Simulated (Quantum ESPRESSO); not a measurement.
The Y L₃ edge of atom 1 in YB2 (P6/mmm), with 12 B at 2.71 Å (12-fold, site symmetry 6/mmm), was computed in 2 ways: excited-electron core hole (neutral cell) and no core hole. Program and functional: Quantum ESPRESSO XSpectra, LDA, Lorentzian half width 0.75 eV up to 4 eV, rising linearly to 1.75 eV at 25 eV (not a setting of the program: the run's 0.4 eV curve was folded afterwards with a further Lorentzian); cells of 3 and 18 atoms (the run without a hole in the smaller).

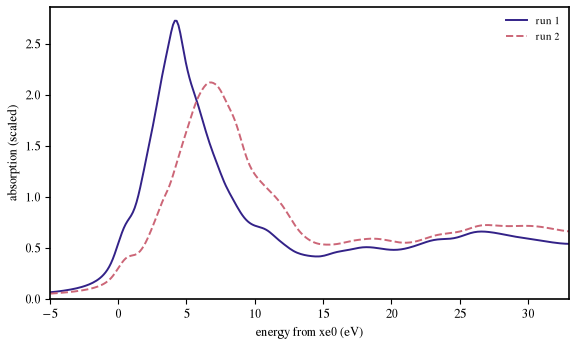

Each run is counted from its own lowest empty level or Fermi level and scaled to a mean of 1 over its first 20 eV.

Which run is which?

Run 1: excited-electron core hole (neutral cell) (area from −2 to 6 eV 11.0, main maxima 4.2 eV (2.72) and 26.6 eV (0.66)). Run 2: no core hole (area from −2 to 6 eV 6.2, main maxima 6.8 eV (2.12) and 27.0 eV (0.72)). With each curve scaled to its own mean, the area from −2 to 6 eV with the hole is 11.0 against 6.2, and the centre of weight from −1 to 20 eV moves by -1.7 eV: the hole pulls the absorber's empty states down.

Measured cost of this study's runs, whether or not they are used above (LDA, YB2, cutoff 43 Ry), all on 4 MPI ranks of Intel Xeon Platinum 8259CL at 2.50GHz (Skylake/Cascade Lake), shared host:

| program | run | atoms | k-mesh | core hole | wall time |
| --- | --- | --- | --- | --- | --- |
| Quantum ESPRESSO's pw.x | SCF | 3 | 9×9×7 | – | 5.3 s |
| Quantum ESPRESSO's xspectra.x | absorption spectrum | 3 | 8×8×6 | – | 99 s |
| Quantum ESPRESSO's pw.x | SCF | 18 | 5×5×4 | XCH | 60 s |
| Quantum ESPRESSO's xspectra.x | absorption spectrum | 18 | 5×5×3 | XCH | 14 min |

Each time is that of one step. Some steps read the files of earlier runs, which need not all be listed here.

[Hosts, paths, dates, database ids (printed as entryN), source tags and the programs' standing remarks are cut or masked in the printed files.]

[Lists of maxima count a maximum above −3 eV only where it reaches 4 % of the highest in the window and stands out from its surroundings by 2 % of it (1.5 % where it reaches 55 %); shoulders and weaker maxima are passed over, and of the rest the first, up to two pre-edge ones and the few strongest are named.]

[This study's Quantum ESPRESSO runs used version 7.5.]
